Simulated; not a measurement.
**CH₈N₂Si: a spread of methods and bases**

How do the results and run time of CH₈N₂Si respond when the settings are drawn wide?

Program: an electronic-structure code, Gaussian basis. Level of theory: the settings change from run to run. These are calculated values, not measurements.

## Step 1: The molecule

An earlier PBE0-D4 in a triple-zeta def2 set relaxation fixed the geometry.

SMILES `C[SiH](N)N`, 12 atoms, charge 0, spin multiplicity 1.

Atoms are counted from 1 here; the program's logs count them from 0.

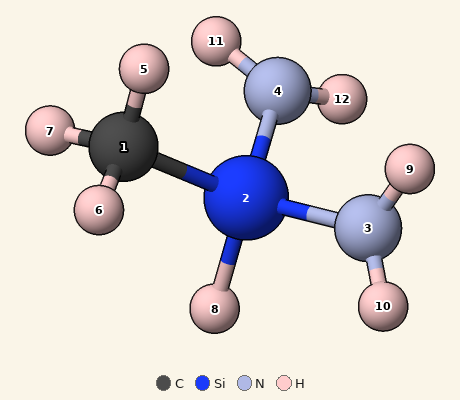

The geometry (carbon dark grey, silicon blue, nitrogen light blue, hydrogen pink); atoms are numbered from 1 in the order of the file.

## Step 2: B3LYP/def2-TZVPD

Set apart from the defaults: unrestricted orbitals, D3(BJ) with three-body dispersion.

in.yaml reads:

```yaml
crystal:
  periodic: [false, false, false]
  atoms:
    - {symbol: C, position_ang: [-0.816424, 1.260394, -0.464592]}
    - {symbol: Si, position_ang: [-0.142330, -0.286049, 0.337493]}
    - {symbol: N, position_ang: [1.339390, -0.148586, 1.187760]}
    - {symbol: N, position_ang: [0.123782, -1.399020, -0.942071]}
    - {symbol: H, position_ang: [-0.114417, 1.661929, -1.200250]}
    - {symbol: H, position_ang: [-0.998455, 2.031891, 0.287778]}
    - {symbol: H, position_ang: [-1.765553, 1.064870, -0.972760]}
    - {symbol: H, position_ang: [-1.106736, -0.713448, 1.397793]}
    - {symbol: H, position_ang: [2.189565, 0.134081, 0.728920]}
    - {symbol: H, position_ang: [1.351637, 0.061050, 2.171232]}
    - {symbol: H, position_ang: [-0.478307, -1.407198, -1.748490]}
    - {symbol: H, position_ang: [0.494848, -2.315015, -0.748913]}
basis:
  gaussian: {orbitals: def2-TZVPD}
magnetization: {spin_polarized: true, initial_magnetization: 0}
hamiltonian: {xc: {name: B3LYP}, dispersion: d3bjatm}
output: {forces: true}
```

Started as:

```
> dft run in.yaml --threads 4 --pin off --events-out ev --progress --plain --max-ram 10444MiB
```

The program printed, cut to the lines that bear on the results:

```text
Functional definition: B3LYP
  name "B3LYP"
  cite "Stephens, Devlin, Chabalowski & Frisch, J. Phys. Chem. 98, 11623 (1994) doi:10.1021/j100096a001"
  cite "Becke, Phys. Rev. A 38, 3098 (1988) doi:10.1103/PhysRevA.38.3098"
  cite "Lee, Yang & Parr, Phys. Rev. B 37, 785 (1988) doi:10.1103/PhysRevB.37.785"
  cite "Vosko, Wilk & Nusair, Can. J. Phys. 58, 1200 (1980) doi:10.1139/p80-159"
[...]
1229 factors; their error is unknown
[...]
mean field -12030.08233070 eV, -442.0973713706 hartree, gradient 8.8e-6 eV, S^2 0.000000; 0 other end points of the search recorded, 0 dependent functions left out
[...]
reference -12030.08263559 eV, -442.0973825749 hartree; 21, 21 occupied and 205, 205 virtual orbitals, 1229 factors
Total energy: -12030.48396213 eV, -442.1121310533 hartree
Atom 0 at    -0.816424     1.260394    -0.464592 Å, force    -0.021649     0.077705    -0.026254 eV/Å
Atom 1 at    -0.142330    -0.286049     0.337493 Å, force    -0.201303     0.005999     0.137859 eV/Å
Atom 2 at     1.339390    -0.148586     1.187760 Å, force     0.055459     0.002455     0.024131 eV/Å
Atom 3 at     0.123782    -1.399020    -0.942071 Å, force     0.005781    -0.044594    -0.032977 eV/Å
Atom 4 at    -0.114417     1.661929    -1.200250 Å, force    -0.022275     0.000002     0.014408 eV/Å
Atom 5 at    -0.998455     2.031891     0.287778 Å, force     0.002382    -0.010653    -0.024284 eV/Å
Atom 6 at    -1.765553     1.064870    -0.972760 Å, force     0.021218     0.008749     0.005496 eV/Å
Atom 7 at    -1.106736    -0.713448     1.397793 Å, force     0.058035     0.014450    -0.071412 eV/Å
Atom 8 at     2.189565     0.134081     0.728920 Å, force     0.066561     0.012399    -0.004391 eV/Å
Atom 9 at     1.351637     0.061050     2.171232 Å, force     0.027798     0.013991     0.059585 eV/Å
Atom 10 at    -0.478307    -1.407198    -1.748490 Å, force    -0.018119    -0.020293    -0.060830 eV/Å
Atom 11 at     0.494848    -2.315015    -0.748913 Å, force     0.026113    -0.060210    -0.021331 eV/Å
Dipole moment:     0.063191     0.023487    -0.064553 e Å
```

It took 6.5 s on 4 threads of Arm Neoverse V2, shared host; peak memory 0.67 GiB.

Largest force 0.244 eV/Å, dipole 0.45 D, ⟨S²⟩ 0.000.

## Step 3: B3LYP/cc-pVTZ-DK

Edit in.yaml of step 2 so:

```diff
@@ -16,5 +16,4 @@
 basis:
-  gaussian: {orbitals: def2-TZVPD}
-magnetization: {spin_polarized: true, initial_magnetization: 0}
-hamiltonian: {xc: {name: B3LYP}, dispersion: d3bjatm}
+  gaussian: {orbitals: cc-pVTZ-DK}
+hamiltonian: {xc: {name: B3LYP}}
 output: {forces: true}
```

Same command.

The program printed, cut to the lines that bear on the results:

```text
Functional definition: B3LYP
  name "B3LYP"
  cite "Stephens, Devlin, Chabalowski & Frisch, J. Phys. Chem. 98, 11623 (1994) doi:10.1021/j100096a001"
  cite "Becke, Phys. Rev. A 38, 3098 (1988) doi:10.1103/PhysRevA.38.3098"
  cite "Lee, Yang & Parr, Phys. Rev. B 37, 785 (1988) doi:10.1103/PhysRevB.37.785"
  cite "Vosko, Wilk & Nusair, Can. J. Phys. 58, 1200 (1980) doi:10.1139/p80-159"
[...]
1286 factors; their error is unknown
[...]
mean field -12048.45871941 eV, -442.7726911998 hartree, gradient 4.1e-5 eV, S^2 0.000000; 0 other end points of the search recorded, 0 dependent functions left out
[...]
reference -12048.45898428 eV, -442.7727009333 hartree; 21, 21 occupied and 215, 215 virtual orbitals, 1286 factors
Total energy: -12048.45898428 eV, -442.7727009333 hartree
Relativity: scalar
Atom 0 at    -0.816424     1.260394    -0.464592 Å, force    -0.094460     0.211873    -0.090396 eV/Å
[...]
Atom 2 at     1.339390    -0.148586     1.187760 Å, force     0.228572     0.007087     0.147222 eV/Å
Atom 3 at     0.123782    -1.399020    -0.942071 Å, force     0.047723    -0.174436    -0.202529 eV/Å
Atom 4 at    -0.114417     1.661929    -1.200250 Å, force    -0.052854     0.000866     0.031560 eV/Å
Atom 5 at    -0.998455     2.031891     0.287778 Å, force    -0.000301    -0.019438    -0.056589 eV/Å
Atom 6 at    -1.765553     1.064870    -0.972760 Å, force     0.044584     0.031395     0.017719 eV/Å
Atom 7 at    -1.106736    -0.713448     1.397793 Å, force     0.013631     0.014542    -0.015894 eV/Å
Atom 8 at     2.189565     0.134081     0.728920 Å, force     0.024701     0.011252     0.018918 eV/Å
Atom 9 at     1.351637     0.061050     2.171232 Å, force     0.029253     0.013588     0.015823 eV/Å
Atom 10 at    -0.478307    -1.407198    -1.748490 Å, force    -0.002466    -0.033008    -0.021863 eV/Å
Atom 11 at     0.494848    -2.315015    -0.748913 Å, force    -0.004248    -0.024603    -0.026252 eV/Å
Dipole moment:     0.089370     0.011051    -0.070751 e Å
```

Run time: 3.5 s. Hardware: 4 threads of Arm Neoverse V2, shared host; peak memory 0.61 GiB.

Largest force 0.299 eV/Å, dipole 0.55 D.

## Step 4: r2SCAN50/def2-TZVPD

Options: atoms shaken by 0.15 Å, density fitting with cc-pVTZ-jkfit, a point charge of 0.50 e beside it, D3(BJ) dispersion, relativity set to scalar.

in.yaml reads:

```yaml
crystal:
  periodic: [false, false, false]
  atoms:
    - {symbol: C, position_ang: [-1.025103, 1.256178, -0.462241]}
    - {symbol: Si, position_ang: [0.001659, -0.234499, -0.084027]}
    - {symbol: N, position_ang: [1.280851, -0.238294, 0.981443]}
    - {symbol: N, position_ang: [-0.035040, -1.279480, -0.977394]}
    - {symbol: H, position_ang: [-0.271314, 1.597484, -1.162902]}
    - {symbol: H, position_ang: [-0.792535, 2.060104, 0.560577]}
    - {symbol: H, position_ang: [-1.705180, 0.839912, -0.782338]}
    - {symbol: H, position_ang: [-1.140911, -0.439849, 1.603745]}
    - {symbol: H, position_ang: [2.232870, 0.317133, 0.554739]}
    - {symbol: H, position_ang: [1.555873, 0.306319, 1.856554]}
    - {symbol: H, position_ang: [-0.647518, -1.388808, -1.727174]}
    - {symbol: H, position_ang: [0.631156, -2.443004, -1.023219]}
basis:
  gaussian: {orbitals: def2-TZVPD, fitting: {mean_field: cc-pVTZ-jkfit}, point_charges: [{charge: 0.50, position_ang: [6.978, 0.869, -0.004]}]}
hamiltonian: {xc: {name: r2SCAN50}, dispersion: d3bj, pseudopotentials: {relativity: scalar}}
```

The command is unchanged.

The program printed, cut to the lines that bear on the results:

```text
Warning: the engine holds no damping parameters fitted to this dispersion correction and functional, so the run takes those fitted to r2scan50 beside the three-body term, which d3bj leaves out (hamiltonian.dispersion, under Limitations)
Functional definition: r2SCAN50
  name "r2SCAN50"
  cite "Bursch, Neugebauer, Ehlert & Grimme, J. Chem. Phys. 156, 134105 (2022) doi:10.1063/5.0086040"
  cite "Furness, Kaplan, Ning, Perdew & Sun, J. Phys. Chem. Lett. 11, 8208 (2020) doi:10.1021/acs.jpclett.0c02405"
  cite "Furness, Kaplan, Ning, Perdew & Sun, J. Phys. Chem. Lett. 11, 9248 (2020) doi:10.1021/acs.jpclett.0c03077"
  parent r2scan
[...]
598 factors; integrals over basis functions are off by at most 4.8e-1 eV
[...]
mean field -12031.51453087 eV, -442.1500037559 hartree, gradient 5.8e-5 eV, S^2 0.000000; 0 other end points of the search recorded, 0 dependent functions left out
reference -12031.51454427 eV, -442.1500042485 hartree; 21, 21 occupied and 205, 205 virtual orbitals, 598 factors
Total energy: -12031.60813091 eV, -442.1534434939 hartree
Relativity: scalar
```

It took 3.8 s on 4 threads of Arm Neoverse V2, shared host.

## Step 5: revPBE0/6-31G

Set apart from the defaults: charge +1, multiplicity 2, D3(BJ) with three-body dispersion, the search for lower states set to off.

in.yaml reads:

```yaml
crystal:
  periodic: [false, false, false]
  atoms:
    - {symbol: C, position_ang: [-0.816424, 1.260394, -0.464592]}
    - {symbol: Si, position_ang: [-0.142330, -0.286049, 0.337493]}
    - {symbol: N, position_ang: [1.339390, -0.148586, 1.187760]}
    - {symbol: N, position_ang: [0.123782, -1.399020, -0.942071]}
    - {symbol: H, position_ang: [-0.114417, 1.661929, -1.200250]}
    - {symbol: H, position_ang: [-0.998455, 2.031891, 0.287778]}
    - {symbol: H, position_ang: [-1.765553, 1.064870, -0.972760]}
    - {symbol: H, position_ang: [-1.106736, -0.713448, 1.397793]}
    - {symbol: H, position_ang: [2.189565, 0.134081, 0.728920]}
    - {symbol: H, position_ang: [1.351637, 0.061050, 2.171232]}
    - {symbol: H, position_ang: [-0.478307, -1.407198, -1.748490]}
    - {symbol: H, position_ang: [0.494848, -2.315015, -0.748913]}
basis:
  gaussian: {orbitals: 6-31G}
total_charge: 1
magnetization: {spin_polarized: true, initial_magnetization: 1}
hamiltonian: {xc: {name: revPBE0}, dispersion: d3bjatm}
scf: {lower_state_search: off}
output: {forces: true}
```

Same command.

The program printed, cut to the lines that bear on the results:

```text
Functional definition: revPBE0
  name "revPBE0"
  cite "Zhang & Yang, Phys. Rev. Lett. 80, 890 (1998) doi:10.1103/PhysRevLett.80.890"
  cite "Adamo & Barone, J. Chem. Phys. 110, 6158 (1999) doi:10.1063/1.478522"
  cite "Perdew, Burke & Ernzerhof, Phys. Rev. Lett. 77, 3865 (1996) doi:10.1103/PhysRevLett.77.3865"
[...]
787 factors; integrals over basis functions are off by at most 2.4e-4 eV
[...]
mean field -12011.90414516 eV, -441.4293353735 hartree, gradient 4.6e-6 eV, S^2 0.757565; 0 other end points of the search recorded, 0 dependent functions left out
[...]
reference -12011.90417147 eV, -441.4293363405 hartree; 21, 20 occupied and 35, 36 virtual orbitals, 787 factors
Total energy: -12012.40550545 eV, -441.4477600245 hartree
Atom 0 at    -0.816424     1.260394    -0.464592 Å, force    -0.022874     1.258523    -0.286859 eV/Å
[...]
Atom 4 at    -0.114417     1.661929    -1.200250 Å, force     0.086280    -0.020030     0.008091 eV/Å
Atom 5 at    -0.998455     2.031891     0.287778 Å, force     0.001637     0.012437     0.036689 eV/Å
Atom 6 at    -1.765553     1.064870    -0.972760 Å, force    -0.047616    -0.323716     0.087927 eV/Å
Atom 7 at    -1.106736    -0.713448     1.397793 Å, force    -0.180801    -0.355646     0.005560 eV/Å
Atom 8 at     2.189565     0.134081     0.728920 Å, force     0.567207    -0.362101    -0.163287 eV/Å
Atom 9 at     1.351637     0.061050     2.171232 Å, force     0.151725    -0.301820     0.542753 eV/Å
Atom 10 at    -0.478307    -1.407198    -1.748490 Å, force     0.155030     0.239398    -0.646048 eV/Å
Atom 11 at     0.494848    -2.315015    -0.748913 Å, force     0.642782    -0.264108    -0.185276 eV/Å
Dipole moment:     0.142635    -0.119087     0.046351 e Å
Checks for a lower state left out: stability, starts, cluster_reference, orbital_swaps, neighbouring_geometries, increment
```

Run time: 0.85 s. Hardware: 4 threads of Arm Neoverse V2, shared host.

Largest force 2.017 eV/Å, ⟨S²⟩ 0.758.

## Step 6: wPBEh/ANO-RCC-VTZP

Options: relativity set to scalar, high accuracy.

Edit in.yaml of step 5 so:

```diff
@@ -16,7 +16,4 @@
 basis:
-  gaussian: {orbitals: 6-31G}
-total_charge: 1
-magnetization: {spin_polarized: true, initial_magnetization: 1}
-hamiltonian: {xc: {name: revPBE0}, dispersion: d3bjatm}
-scf: {lower_state_search: off}
-output: {forces: true}
+  gaussian: {orbitals: ANO-RCC-VTZP}
+hamiltonian: {xc: {name: wPBEh}, pseudopotentials: {relativity: scalar}}
+accuracy: high
```

Launched as before.

The program printed, cut to the lines that bear on the results:

```text
Functional definition: wPBEh
  name "wPBEh"
  cite "Heyd, Scuseria & Ernzerhof, J. Chem. Phys. 118, 8207 (2003) doi:10.1063/1.1564060"
  cite "Krukau, Vydrov, Izmaylov & Scuseria, J. Chem. Phys. 125, 224106 (2006) doi:10.1063/1.2404663"
  cite "Heyd & Scuseria, J. Chem. Phys. 120, 7274 (2004) doi:10.1063/1.1668634"
  cite "Ernzerhof & Perdew, J. Chem. Phys. 109, 3313 (1998) doi:10.1063/1.476928"
  cite "Perdew, Burke & Ernzerhof, Phys. Rev. Lett. 77, 3865 (1996) doi:10.1103/PhysRevLett.77.3865"
  parent pbe
[...]
4553 factors; integrals over basis functions are off by at most 3.4e-9 eV
159 factors; integrals over basis functions are off by at most 1.2e-9 eV
[...]
mean field -12040.70498877 eV, -442.4877468544 hartree, gradient 2.2e-8 eV, S^2 0.000000; 0 other end points of the search recorded, 0 dependent functions left out
reference -12040.70499691 eV, -442.4877471535 hartree; 21, 21 occupied and 215, 215 virtual orbitals, 4553 factors
Total energy: -12040.70499691 eV, -442.4877471535 hartree
Relativity: scalar
```

Run time: 66 s. Hardware: 4 threads of Arm Neoverse V2, shared host; peak memory 2 GiB.

[end of part 1 of 2]
